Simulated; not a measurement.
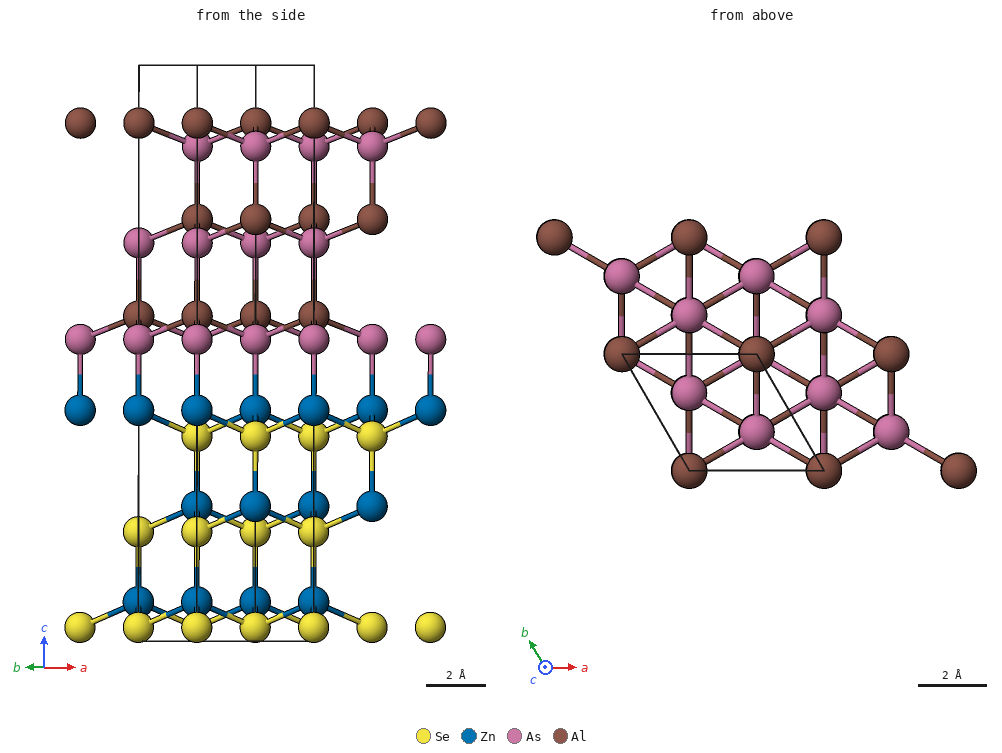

A ball-and-stick picture of a periodic stack of two materials, seen from the side and from above; the box is the simulation cell in a reduced setting, and 2×2 cells are drawn in the plane (a layer on the cell's face shows at both ends).

> Which materials form the stack, and in what orientation?

ZnSe (1 1 1) (F-43m, 6 atoms) and AlAs (1 1 1) (F-43m, 6 atoms).

> Give the in-plane cell and the period of the stack.

The in-plane vectors are 3.98 and 3.98 Å long, those of ZnSe, to which AlAs is strained; the stack repeats after 19.6 Å.

The atoms and the stacking vector were relaxed with DFT PBEsol, scalar-relativistic, plane waves, PAW, the in-plane cell held. The two parents, named as they started, are listed structures, not always the stable forms, and thin layers can change their stacking on relaxation.

The PBEsol cell relaxation behind this (12 atoms in its input) took 4.8 min (wall time) on one thread (processor not recorded). The program was a development build.
